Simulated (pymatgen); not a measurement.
# CrSe₂: X-ray powder diffraction

CrSe₂ is trigonal, space group P3̄m1 (No. 164). This is a computed pattern, not a measured one: kinematic X-ray intensities for Cu Kα radiation (1.5418 Å) from 10° to 80°, with B factors of 1.6 to 1.7 Å² and neutral spherical atoms. Lines under 1 % of the strongest are left out.

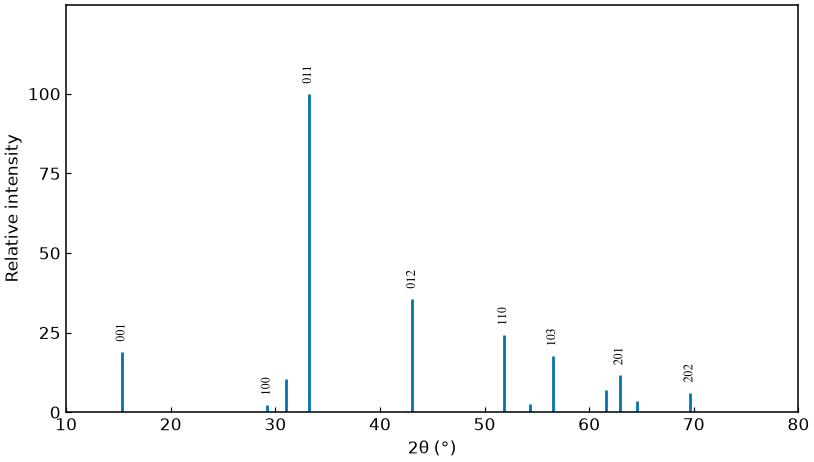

## Exercises

1. What d belongs to the highest line, at 2θ = 33.17°?
2. Where would the line at 43.11° stand with Co Kα radiation (1.79026 Å)?
3. (110) stands at 51.83° and (001) at 15.35°. What are a and c of this trigonal cell?

## Answers

1. d = λ / (2 sin θ) = 1.5418 / (2 × sin 16.585°) = 2.701 Å; the planes are (011).
2. The spacing stays at 2.098 Å, so sin θ = 1.79026 / (2 × 2.098) = 0.4267 and 2θ = 50.5°.
3. (110) gives a = d√(4(h² + hk + k²)/3) = 1.764 × 2.000 = 3.53 Å; (001) gives c = d = 5.773 Å.

Measured cost: 1.3 s on 1 thread of Arm Neoverse V2, shared host (pymatgen, X-ray powder pattern, CrSe2).
